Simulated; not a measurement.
# Magnetic order in a calculation of Ba₂Fe₂S₂OF₂

Ba₂Fe₂S₂OF₂, tetragonal, space group I4/mmm (No. 139). Collinear spins, LDA. Arrows show the moments; their direction in space is only a way to draw them. Other atoms are drawn small. Thin lines mark a cell that repeats in the calculation.

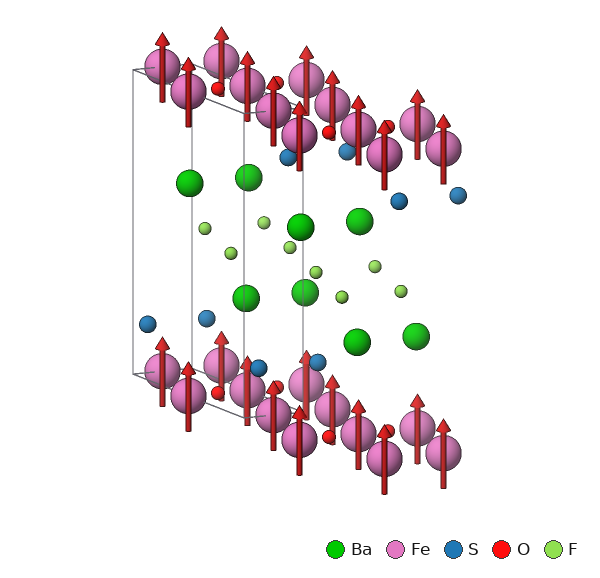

The Fe atoms carry 3.12 μB each, as the program attributes them to the atoms. Weaker moments, up to 0.28 μB on O and 0.21 μB on S, have no arrow. All Fe moments point the same way: the order is ferromagnetic. Without a Hubbard U, LDA tends to make the moments of such a compound too small and may leave it a metal where the real one insulates. Whether this order is the lowest in energy takes runs of other orders to tell.

Measured cost: 62 s on 4 threads of Arm Neoverse V1, shared host (SCF, LDA, spin-polarised, Ba2Fe2S2OF2, 9 atoms, k-mesh 10×10×10, cutoff 420 eV).
